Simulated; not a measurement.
# Al2O3 (R-3c), small polaron or free hole, part 2 of 3

Question: is an added hole in Al2O3 (R-3c) a free carrier or a small polaron? The trial puts it on one O atom. The model is a cell of 80 host atoms; several levels of theory are compared, with their cost.

Plane-wave PAW DFT, PBE+U; relaxation of all atoms of a supercell at fixed charge in a uniform background; PAW set soft_1.

So far: The structure; Relaxation with the hole, PBE+U (4 eV).

### 2. Relaxation with the hole, PBE+U (4 eV) (continued)

Step by step:

| step | energy less that of the first step (eV) | largest force component (eV/Å) |
| --- | --- | --- |
| 1 | 0.0000 | 3.5716 |
| 2 | -0.9970 | 1.8452 |
| 3 | -1.2889 | 0.9473 |
| 4 | -1.2695 | 1.6330 |
| 5 | -1.6161 | 0.5353 |
| 6 | -1.5872 | 0.7986 |
| 7 | -1.6898 | 0.1405 |
| 8 | -1.6976 | 0.1220 |
| 9 | -1.7010 | 0.0665 |
| 10 | -1.4906 | 0.5813 |
| 11 | -1.7026 | 0.0286 |
| 12 | -1.7028 | 0.0108 |

Relaxation steps 4, 6, 10 were tried and not accepted.

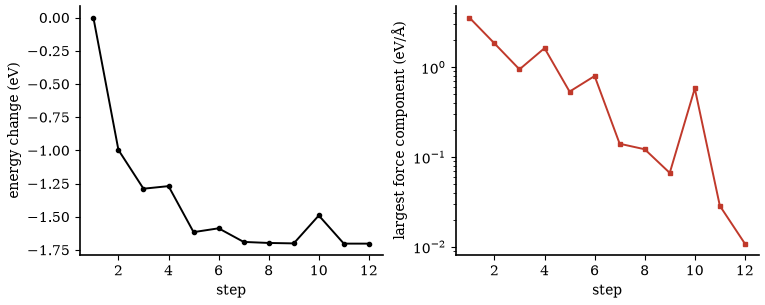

Energy and largest force along the relaxation.

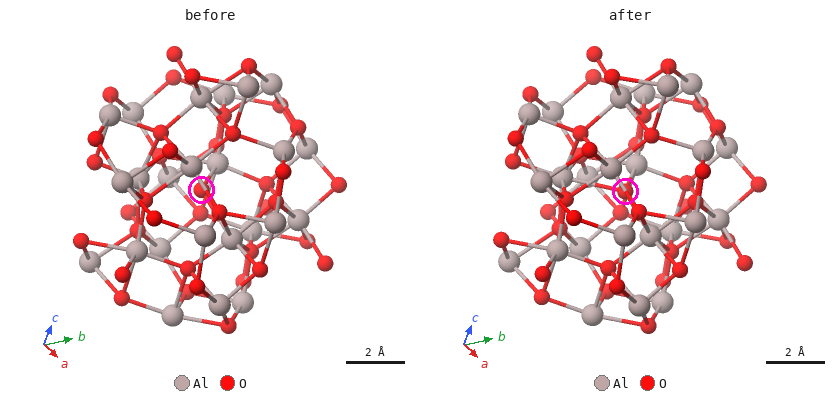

Before and after: the atoms that start within 5 Å of the centre. O49, which moves most, is ringed if it is among them.

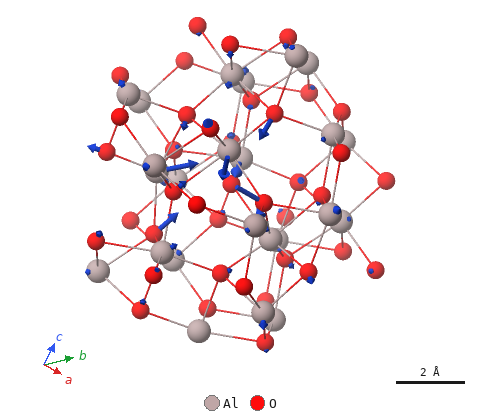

Displacements in the relaxation from the typed sites near the centre, exaggerated; the longest in the cell stands for 0.17 Å.

The atoms that moved most (Å, from the sites as typed, ahead of the random displacement):

```csv
atom,dx,dy,dz,length
O49,-0.088,0.151,0.004,0.174
Al54,-0.003,0.092,-0.099,0.135
Al53,-0.077,0.047,0.097,0.132
Al2,0.101,0.008,0.036,0.108
Al41,-0.058,-0.082,-0.036,0.107
O45,-0.069,-0.017,0.074,0.103
O57,0.048,0.051,-0.073,0.101
O77,0.019,-0.040,-0.029,0.054
```

The moves above count from the input, in which the atoms at the trial site were already displaced.

The atoms nearest to the centre after the run:

```
atom  distance (Å)
 O49         0.176
 Al2         2.018
Al41         2.021
Al54         2.113
Al53         2.116
 O16         2.520
 O80         2.521
 O18         2.637
 O58         2.641
 O45         2.651
 O57         2.653
```

Largest moments: 0.70 μB on O49, 0.04 μB on O45 and 0.04 μB on O57. The sizes of the moments in the atoms' spheres add to about 0.9 μB, shared by 1.6 atoms in effect, 97 % of it within 3.2 Å of the largest: the carrier is localised at or next to the trial site.

### 3. The states that it is compared with

Its energy has a meaning only beside the cell without the carrier and the carrier left in the undistorted cell, under the same functional.

Times on 4 threads of Arm Neoverse V1, shared host:

| charge | start | kind | largest moment on one atom (μB) | time |
| --- | --- | --- | --- | --- |
| 0 | ideal sites | relaxation | - | 20 s |
| +1 | the relaxed neutral cell | single point | 0.02 | 16 s |

Distances from O49, which holds the largest moment, without and with the hole:

```csv
atom,without (Å),with (Å),change (Å)
Al41,1.87,1.94,0.07
Al2,1.87,1.94,0.07
Al54,1.99,2.24,0.25
Al53,1.99,2.25,0.26
```

Among the unlike neighbours of O49, the distance changes most, or as much as any, to Al53, from 1.99 to 2.25 Å.

### 4. States in the gap, PBE+U (4 eV)

A single point on the relaxed atoms asks for the levels and how far each is spread.

The input, qp1_M1_trap.U4/input.yaml:

```yaml
crystal:
  checkpoint: "../qp1_M1_trap.U4relax.run"
  host: checkpoint
total_charge: 1
basis:
  ecutwfc: 420
  xc_grid: 2
hamiltonian:
  xc: pbe
  hubbard:
    sites: [{ species: O, l: p, u_eff: 4.0 }]
    projectors: ortho-atomic
  pseudopotentials: { kind: paw, paw: { folder: soft_1 } }
kpoints:
  mp_grid: { grid: [1, 1, 1] }
magnetization:
  spin_polarized: true
  initial_magnetization: 1
  spin_locking: { lock_magnetization: hard }
scf:
  occupations: { method: fixed }
  max_iter: 60
output:
  forces: true
  charged_corrections:
    epsilon: [3.29, 3.29, 3.26]
    static_epsilon: [9.66, 9.66, 11.75]
    defect_position: [0.625, 0.278075, 0.471925]
  eigenvalues: true
  eigenstates: { localisation: true }
  populations: true
  efg: {}
  write_density: true
  write_potential: true
  volumetric_format: npy
checkpoint:
  read: "../qp1_M1_trap.U4relax.run"
  write: "../qp1_M1_trap.U4.run"
  compress: false
  write_wavefunctions: true
  write_every: 100000
```

Started as:

```bash
dft run input.yaml --threads 4 --pin off --max-ram 9420MiB --backend cpu --events-out ev --progress --plain --runs-dir out
```

Numbers of over 12 decimals in the logs are rounded to 6 here.

Log:

```text
[...]
crystal.checkpoint: the structure is that of <dir>, a `relax` run, at its step 12: its result, under pbe at a charge of 1 e; 80 atoms read, 1 with a starting moment; crystal.structure_sha256 for this input is
[...]
Crystal: 80 atoms, lattice volume = 700.532 Å³
Basis set: ecut = 420 eV, 13721 PW (Γ), exchange–correlation on 144×144×144 points (8 copies of the dense FFT grid, shifted against one another)
Bands: 272, of which v1, the nominal top of the filled ones, is band 192 counted from 1 (191 counted from 0)
Symmetry: 1 space group operations
[...]
k-points: 1
[...]
Stability of the state it starts from, as read at its close in the collinear treatment: not read negative (Ritz values of 1 − χ₀K, real part plus size of imaginary part, from 0.20 to 0.83, by its mixing steps under no symmetry); [...]
Starting moments: Σ|m| = 1 μB on 1 of 80 sites; this step starts from the density that it was given
[...]
SCF iter   1: F=—  HF=-44497.252623 eV  |F-HF|=—  |Δ(HF+E_count)|=         —  Δρ=1.07e-6 (↑6.32e-7 ↓1.07e-6)  dr2=8.68e-9  dr2_m=1.41e-9  M=1.000 μB ∫|m|=1.100 μB  β_m=0.30  ethr=7.23e-12  ⟨swp⟩=4.0  Hψ=1278  notcnv=0
[...]
SCF iter   2: F=-44497.252623 eV  HF=-44497.252623 eV  |F-HF|=2.08e-9  |Δ(HF+E_count)|=  4.95e-10  Δρ=8.73e-7 (↑3.01e-7 ↓8.73e-7)  dr2=2.95e-9  dr2_m=1.28e-9  M=1.000 μB ∫|m|=1.100 μB  ethr=2.27e-12  ⟨swp⟩=6.0  Hψ=2207  notcnv=0
SCF 1 converged in 2 iterations: F = -44497.252623 eV  dr2 = 2.95e-9
[...]
SCF converged after 2 iterations
[...]
atom  45  O  V_zz =    -3.772890   η = 0.7180   by run symmetry: allowed
[...]
atom  49  O  V_zz =   +23.318790   η = 0.1785   by run symmetry: allowed
[...]
atom  53  Al V_zz =    +1.885130   η = 0.4563   by run symmetry: allowed
[...]
atom  54  Al V_zz =    +1.862801   η = 0.4673   by run symmetry: allowed
[...]
atom  58  O  V_zz =    -4.595372   η = 0.3866   by run symmetry: allowed
[...]
atom  80  O  V_zz =    -3.971773   η = 0.3972   by run symmetry: allowed
[...]
F Makov-Payne    = n/a  (the rows are of the electrons' constant alone; dft place-levels tells what screens the charge)
[...]
--- Band table (eV) ---
[...]
Occupation matrices written to <dir>
--- Löwdin populations: 80 sites ---
  site symbol       q [e]    m [muB]
     0     Al      1.6355    -0.0008
     1     Al      1.6495    -0.0124
  [... 13 atoms left out ...]
    15      O      6.8317     0.0006
  [... 1 atom left out ...]
    17      O      6.8299     0.0072
  [... 22 atoms left out ...]
    40     Al      1.6494    -0.0125
  [... 3 atoms left out ...]
    44      O      6.8220     0.0408
  [... 3 atoms left out ...]
    48      O      6.4033     0.8551
  [... 3 atoms left out ...]
    52     Al      1.6277    -0.0065
    53     Al      1.6284    -0.0066
  [... 3 atoms left out ...]
    57      O      6.8300     0.0069
  [... 21 atoms left out ...]
    79      O      6.8315     0.0011
  spilling = 0.007606 (of n_electrons = 383.000000)
[key lines of the parts left out:]
Magnetization: 1.0000 μB (192.0000 up, 191.0000 down)
Free energy (F): -44497.252623 eV
Fermi energy:    6.269071 (↑ 6.269071, ↓ 6.268480) eV
```

Elapsed: 15 s, on 4 threads of Arm Neoverse V1, shared host; peak memory 1.3 GiB; 57 s of CPU time.

From eigenstates.tsv, first k-point; energies on the run's zero. The participation number counts the atoms that a state is spread over, of 80; bands count from 0.

| spin | band | energy (eV) | occupation | participation | largest share on | share |
| --- | --- | --- | --- | --- | --- | --- |
| down | 185 | 6.010 | 1.00 | 23.4 | O38 | 0.10 |
| down | 186 | 6.013 | 1.00 | 29.7 | O79 | 0.07 |
| down | 187 | 6.030 | 1.00 | 32.2 | O17 | 0.05 |
| down | 188 | 6.192 | 1.00 | 50.7 | O10 | 0.03 |
| down | 189 | 6.221 | 1.00 | 50.1 | O68 | 0.03 |
| down | 190 | 6.269 | 1.00 | 48.7 | O76 | 0.03 |
| down | 191 | 7.758 | 0.00 | 1.9 | O49 | 0.73 |
| down | 192 | 13.356 | 0.00 | 79.5 | Al53 | 0.02 |
| down | 193 | 15.681 | 0.00 | 61.2 | O49 | 0.03 |
| down | 194 | 15.713 | 0.00 | 63.3 | Al53 | 0.02 |
| down | 195 | 16.218 | 0.00 | 35.9 | Al53 | 0.08 |
| up | 186 | 6.003 | 1.00 | 22.5 | O38 | 0.09 |
| up | 187 | 6.005 | 1.00 | 27.9 | O67 | 0.08 |
| up | 188 | 6.014 | 1.00 | 33.1 | O29 | 0.06 |
| up | 189 | 6.189 | 1.00 | 49.7 | O70 | 0.03 |
| up | 190 | 6.204 | 1.00 | 48.5 | O29 | 0.03 |
| up | 191 | 6.269 | 1.00 | 49.5 | O48 | 0.03 |
| up | 192 | 13.339 | 0.00 | 79.3 | O49 | 0.02 |
| up | 193 | 15.641 | 0.00 | 57.6 | O49 | 0.05 |
| up | 194 | 15.672 | 0.00 | 61.5 | Al54 | 0.03 |
| up | 195 | 16.158 | 0.00 | 37.5 | Al53 | 0.08 |
| up | 196 | 16.328 | 0.00 | 48.9 | Al61 | 0.05 |

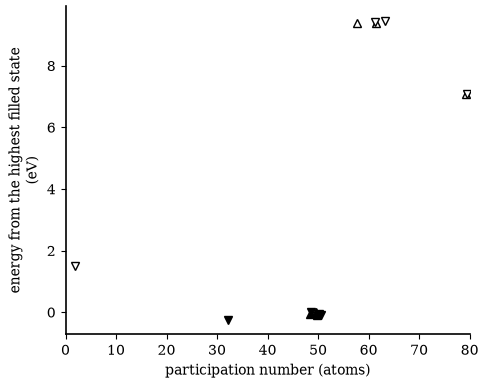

States next to the filling edge at the first k-point: energy against spread. Filled marks are occupied, open marks empty; triangles up and down are the spins.

Under PBE+U (4 eV) at the zone centre alone, the highest filled state is spin up, spread over 50 of 80 atoms, and the lowest empty one, 1.49 eV above it, is spin down, spread over 2 of 80 atoms.

Löwdin populations of the atoms near the centre, and their excess over far atoms of the same element, which can also hold differences between inequivalent host sites (the log counts sites from 0):

```csv
atom,distance from the centre (Å),electrons,excess
O49,0.18,6.403,-0.431
Al2,2.02,1.650,0.009
Al41,2.02,1.649,0.009
Al54,2.11,1.628,-0.012
Al53,2.12,1.628,-0.013
O16,2.52,6.832,-0.003
O80,2.52,6.832,-0.003
O18,2.64,6.830,-0.004
```

The largest moments in the atoms' spheres: O49 0.70, O45 0.04, O57 0.04, O65 0.03, O47 0.02, O46 0.01 μB.

Contact couplings A = (2/3) μ0 ge μB gN μN ρs / (2S h), for each element's most abundant magnetic isotope:

```
atom  isotope  distance from the centre (Å)  contact spin density (e/Å³)  A (MHz)
 O49      17O                          0.18                        0.435    -39.1
Al41     27Al                          2.02                      -0.0894    -15.4
 Al2     27Al                          2.02                      -0.0890    -15.4
Al53     27Al                          2.12                      -0.0693    -12.0
Al54     27Al                          2.11                      -0.0679    -11.7
 O57      17O                          2.65                       0.0365     -3.3
 O45      17O                          2.65                       0.0362     -3.3
 O65      17O                          2.75                       0.0226     -2.0
 O47      17O                          2.75                       0.0204     -1.8
 O16      17O                          2.52                      -0.0145      1.3
```

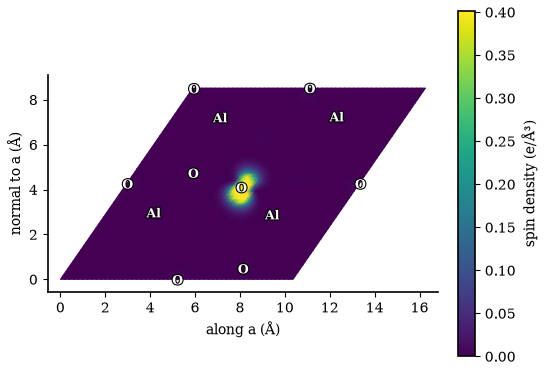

Spin density in the ac plane at fractional y = 0.278, through the centre, with atoms of Al and O within 0.45 Å of it.

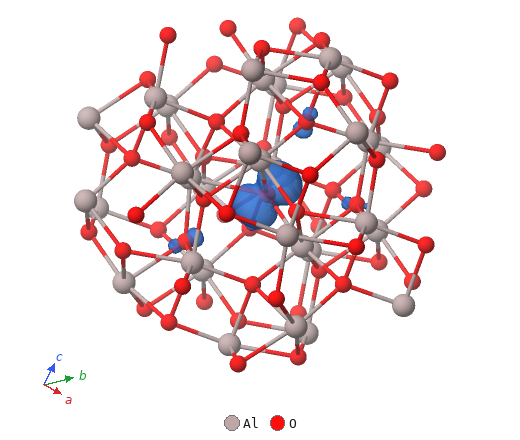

Surface of spin density = 0.057 e/Å³, which holds about 70 % of the integral of its size. Atoms within 5.5 Å of the centre are drawn.

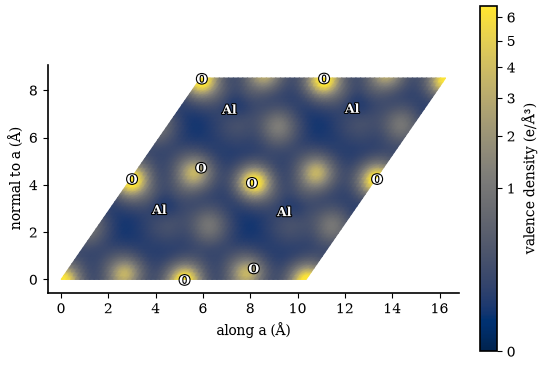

Valence density in the ac plane at fractional y = 0.278, through the centre, with atoms of Al and O within 0.45 Å of it. It is the smooth field of the valence electrons, not physical close to the nuclei. The colour scale is stretched toward low values.

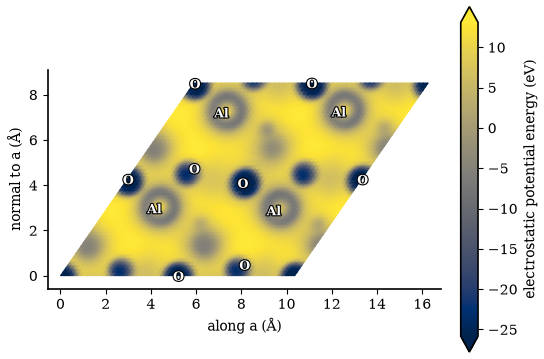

Electrostatic potential energy in the ac plane at fractional y = 0.278, through the centre, with atoms of Al and O within 0.45 Å of it. With pseudopotentials it is smooth inside the atoms' cores, unlike the true potential.

Uncorrected and at zero smearing, the relaxed cell lies 0.22 eV below the carrier in the undistorted cell.

### 5. Placing the level against the band edges

A charged cell interacts with its images and has another zero of potential than the host, so place-levels corrects and aligns it with a run of the defect-free crystal.

The input, levels.U4.yaml:

```yaml
host:
  run: host.U4.run
states: [qp1_M1_trap.U4.run, q0_ideal.U4.run]
geometry_from:
  qp1_M1_trap.U4.run: qp1_M1_trap.U4relax.run
  q0_ideal.U4.run: q0_ideal.U4relax.run
  host.U4.run: host.U4relax.run
chemical_potentials: {}
```

Started as:

```bash
dft place-levels levels.U4.yaml -- --threads 4 --pin off --max-ram 9420MiB
```

Log:

```text
(+1/0) 0.039 eV above the valence edge, 7.046 eV under the conduction edge
formation energy of charge +1: -0.039 eV with the Fermi level at the valence edge
formation energy of charge 0: +0.000 eV with the Fermi level at the valence edge
  edges by pbe, gap 7.085 eV; the host is sampled to repeats of 9.62 Å
  the defect's cells are sampled to repeats of 9.62 Å, like sampling
  charge +1: -44497.0411 eV with its correction of +0.211 eV, at epsilon [9.66, 9.66, 11.75], aligned at sites: -0.0156 eV, mean over 29 atomic sites at or beyond 4.81 Å from the host's site at [0.6250, 0.2783, 0.4717] by the defect at [0.6250, 0.2781, [...]
  charge +1: by its spins about the atoms it stands at 0.625 0.301 0.450, with an rms radius of about 1.7 Å (1.0 1.0 1.0 Å across the planes of the cell's vectors)
  charge 0: +0.000 eV for its dipole among its images, +0.000 omitted
  of states[0] (qp1_M1_trap.U4.run): its only k-point is the zone centre, where a defect's energies can be off by tenths of an eV or more: see "From the zone centre to a mesh" in the quickstart
  of states[1] (q0_ideal.U4.run): its only k-point is the zone centre, where a defect's energies can be off by tenths of an eV or more: see "From the zone centre to a mesh" in the quickstart
```

Wall time 0.18 s (4 threads).

Counted from the neutral cell, this state lies 0.04 eV below a free hole at the valence top.

### 6. Koopmans check

With the atoms held, the hole is filled again. If the energy is linear in the filling of the trapped state, its one-particle level equals the difference of the two total energies; the miss tells whether the cure for self-interaction is too weak or too strong.

The input, vertical.U4.yaml:

```yaml
host:
  run: host.U4.run
states: [qp1_M1_trap.U4.run, q0_ideal.U4.run]
geometry_from:
  qp1_M1_trap.U4.run: qp1_M1_trap.U4relax.run
  q0_ideal.U4.run: q0_ideal.U4relax.run
  host.U4.run: host.U4relax.run
  qp1_M1_trap.U4.at_q0.run: qp1_M1_trap.U4relax.run
chemical_potentials: {}
epsilon: [3.29, 3.29, 3.26]
static_epsilon: [9.66, 9.66, 11.75]
vertical:
  - { from: qp1_M1_trap.U4.run, to: qp1_M1_trap.U4.at_q0.run, alignment: { sites: { defect_position: [0.625, 0.278075, 0.471925] } } }
```

Started as:

```bash
dft place-levels vertical.U4.yaml -- --threads 4 --pin off --max-ram 9420MiB
```

Log:

```text
[...]
(+1/0) 0.039 eV above the valence edge, 7.046 eV under the conduction edge
formation energy of charge +1: -0.039 eV with the Fermi level at the valence edge
formation energy of charge 0: +0.000 eV with the Fermi level at the valence edge
vertical +1 to 0: -5.292 eV against the conduction edge, +1.793 eV against the valence edge
  from vertical[0].from (qp1_M1_trap.U4.run) to vertical[0].to (qp1_M1_trap.U4.at_q0.run): correction +0.269 eV (with +0.000 eV of the moments' energy among images, +0.000 omitted), at epsilon [3.29, 3.29, 3.26], the first's at [9.66, 9.66, 11.75]; [...]
  one-particle level at charge +1: +1.042 eV over the valence edge, correction -0.436 eV
  of that level: its mesh has one k-point along a cell vector, or a list of points, so that it can be tenths of an eV off: output.eigenstates.nscf_kmesh removes part of the error, and two divisions an axis in kpoints.mp_grid remove most of it
  one-particle level at charge 0: +2.618 eV over the valence edge, correction +0.975 eV
[...]
edges by pbe, gap 7.085 eV; the host is sampled to repeats of 9.62 Å
  the defect's cells are sampled to repeats of 9.62 Å, like sampling
[...]
charge +1: by its potential at epsilon [3.29, 3.29, 3.26] it stands at 0.625 0.295 0.455, with an rms radius of about 0.0 Å (0.0 0.0 0.0 Å across the planes of the cell's vectors)
  charge 0: +0.000 eV for its dipole among its images, +0.000 omitted
[...]
of vertical[0].from (qp1_M1_trap.U4.run): its only k-point is the zone centre, where a defect's energies can be off by tenths of an eV or more: see "From the zone centre to a mesh" in the quickstart
  of vertical[0].to (qp1_M1_trap.U4.at_q0.run): its only k-point is the zone centre, where a defect's energies can be off by tenths of an eV or more: see "From the zone centre to a mesh" in the quickstart
```

Elapsed: 0.29 s, on 4 threads.

For the trial state:

```csv
vertical level from total energies (eV),its correction (eV),one-particle level at charge +1 (eV),at charge 0 (eV)
1.79,0.27,1.04,2.62
```

All above the valence top and corrected for the images. The level at charge +1 misses the vertical level by 0.75 eV.

[end of part 2 of 3]

[Logs are printed without paths, hosts, clocks, repeated set-up lines and the standing remarks that a program may print on its own settings, such as how far it seeks lower states.]

[Hosts, paths, dates, database ids (printed as entryN), source tags and the programs' standing remarks are cut or masked in the printed files.]

[For some hosts the program warned that the k-mesh of the response run may be too coarse for force constants and the static dielectric constant; such warnings are not shown here.]
